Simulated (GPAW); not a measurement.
Consider KBiO3 (Pm-3m).

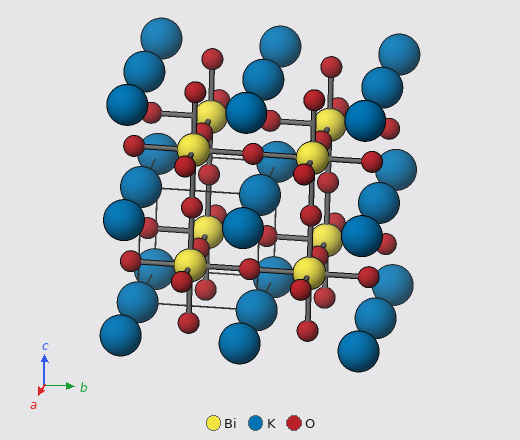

The structure (bismuth yellow, potassium blue, oxygen red). 2×2×2 cells are drawn. Some periodic images of atoms are drawn too.

```xyz
5
Lattice="4.2842 0.0000 0.0000 0.0000 4.2842 0.0000 0.0000 0.0000 4.2842" Properties=species:S:1:pos:R:3 pbc="T T T"
Bi    2.1421    2.1421    2.1421
K     0.0000    0.0000    0.0000
O     0.0000    2.1421    2.1421
O     2.1421    0.0000    2.1421
O     2.1421    2.1421    0.0000
```

Absorber: atom 3, with 2 Bi at 2.14 Å (linear, site symmetry 4/mmm). Method: GPAW, LDA, excited-electron core hole (neutral cell), 10-atom cell with 6.1 Å between holes, 5×5×5 k points, dipole transitions, Gaussian full width 0.9 eV up to 4 eV, rising linearly to 3.5 eV at 25 eV, without spin-orbit coupling.

**Question.** What does the O K edge look like?

Main maxima up to 24 eV above the zero (height): 0.2 eV (0.99), 1.6 eV (0.87), 6.3 eV (2.65), 8.0 eV (2.49) and 18.6 eV (1.12). A K edge sees empty p states on the absorber. The total-energy difference is 531.61 eV. One term is added: -8.83 eV, since the hole is spin-paired here and a spin-polarised one costs that much less in the free atom (computed apart). The photon energy is then 522.78 eV. The functional leaves an error in such absolute values: in the free atom LDA prices this hole 4.1 eV below PBE (computed apart), and PBE is itself good to a few eV.

The O K spectrum (energy from the lowest empty level; intensity scaled to a mean of 1 over the first 20 eV):

```csv
E (eV),intensity
-2.0,0.00
-0.5,0.26
1.0,0.76
2.5,0.40
4.0,0.06
5.5,1.50
7.0,2.24
8.5,2.19
10.0,1.34
11.5,0.88
13.0,0.51
14.5,0.26
16.0,0.58
17.5,0.96
19.0,1.10
20.5,0.72
22.0,0.59
23.5,0.72
25.0,1.01
26.5,1.39
28.0,1.50
29.5,1.38
31.0,1.21
```

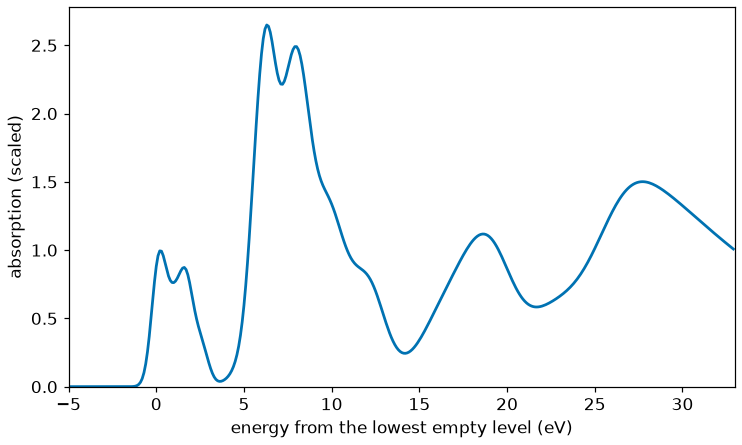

The O K edge.

The unit cell's mesh shows no gap over 0.35 eV. That is right for a metallic compound; for a small-gap or correlated insulator it would be the fault of the functional or of the assumed magnetic order, and the hole would be screened too well. The holes are only 6.1 Å apart, so the shape is probably not converged with cell size; no larger cell was run here. The mesh is coarse (0.29 Å⁻¹ between points), so small maxima may be mesh ripples. The structure is a computed Materials Project entry and may be a hypothetical form.

Run times and hardware (GPAW, LDA, KBiO3, cutoff 500 eV), all on 2 MPI ranks of Arm Neoverse V1, shared host:

| run | atoms | k-mesh | spectrum's k-mesh | empty bands | core hole | wall time |
| --- | --- | --- | --- | --- | --- | --- |
| SCF | 5 | 6×6×6 | – | – | – | 27 s |
| core-level spectrum | 10 | 4×4×4 | 5×5×5 | 96 | XCH | 4 min |

[Banner, clock and machine lines of the logs are left out without a mark of their own.]

[Logs are printed without paths, hosts, clocks, repeated set-up lines and the standing remarks that a program may print on its own settings, such as how far it seeks lower states.]

[Hosts, paths, dates, database ids (printed as entryN), source tags and the programs' standing remarks are cut or masked in the printed files.]

[Lists of maxima count a maximum above −3 eV only where it reaches 4 % of the highest in the window and stands out from its surroundings by 2 % of it (1.5 % where it reaches 55 %); shoulders and weaker maxima are passed over, and of the rest the first, up to two pre-edge ones and the few strongest are named.]
